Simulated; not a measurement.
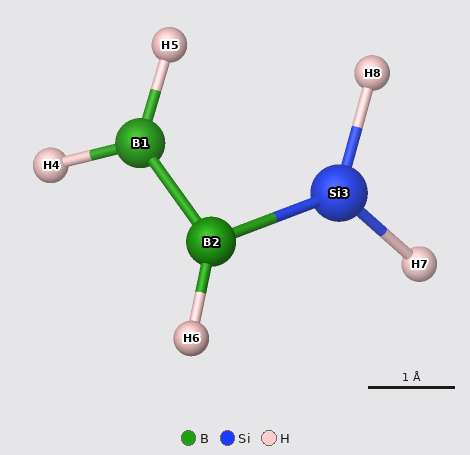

*The structure as given in the input (ball-and-stick view, seen at a tilt; atoms are numbered from 1 in the order of the input).*

Bond lengths as drawn: B–B 1.62 Å, B–H 1.20 to 1.22 Å, B–Si 1.88 Å and H–Si 1.49 to 1.52 Å.

# Run report: B₂SiH₅ (charge −1), single-point calculation

System: B₂SiH₅, charge −1.
Method: RKS PBE-D4/def2-TZVPPD.

The geometry is a minimum found at another level. The geometry comes from this level: PBE0-D4/def2-TZVPD.

Input:
```yaml
crystal:
  periodic: [false, false, false]
  atoms:
    - {symbol: B, position_ang: [-0.784581, 0.531962, -0.782551]}
    - {symbol: B, position_ang: [0.098469, 1.012520, 0.482372]}
    - {symbol: Si, position_ang: [0.877053, -0.697662, 0.476455]}
    - {symbol: H, position_ang: [-1.995467, 0.678075, -0.780789]}
    - {symbol: H, position_ang: [-0.365057, -0.033837, -1.769815]}
    - {symbol: H, position_ang: [-0.125383, 1.669974, 1.463611]}
    - {symbol: H, position_ang: [1.009439, -1.671527, 1.633497]}
    - {symbol: H, position_ang: [1.285526, -1.489515, -0.722782]}
basis:
  gaussian: {orbitals: "def2-TZVPPD.json"}
total_charge: -1
hamiltonian: {xc: pbe, dispersion: d4}
```

Hardware: 2 threads of Intel Xeon, 11 GiB of memory available, shared host.

Run as:
```bash
dft run in.yaml --threads 2 --pin off --events-out ev --progress --plain --max-ram 4352MiB
```

What the program printed:
```
Functional definition: PBE
  name "PBE"
  cite "Perdew, Burke & Ernzerhof, Phys. Rev. Lett. 77, 3865 (1996) doi:10.1103/PhysRevLett.77.3865"
  parent pbe
  parameter kappa = 0.804
  parameter beta = 0.06672455060314922
  exchange = pbe_x(kappa = kappa, mu = beta*pi^2/3)
  correlation = pbe_c(beta = beta)
930 factors; their error is unknown
mean field evaluation 1: about -9298.1054 eV, gradient 4.2e1 eV
mean field evaluation 2: about -9234.0837 eV, gradient 1.1e2 eV
mean field evaluation 4: about -9304.8498 eV, gradient 5.7e0 eV
mean field evaluation 8: about -9304.9467 eV, gradient 2.5e-1 eV
mean field evaluation 16: about -9304.9234 eV, gradient 5.2e-4 eV
mean field -9304.92344630 eV, -341.9496295477 hartree, gradient 3.7e-5 eV, S^2 0.000000; 0 other end points of the search recorded, 0 dependent functions left out
reference -9304.92350197 eV, -341.9496315937 hartree; 15, 15 occupied and 192, 192 virtual orbitals, 930 factors
Total energy: -9305.09869519 eV, -341.9560698256 hartree
```

Key numbers:

| quantity | value |
| --- | --- |
| outcome | converged |
| total energy | −9305.0987 eV |
| mean-field energy | −9304.9235 eV |
| dispersion energy | −0.1752 eV |
| SCF solution under orbital rotations | stable |
| wall time | 2.2 s (CPU time 4 s) |
| peak memory | 0.23 GiB |
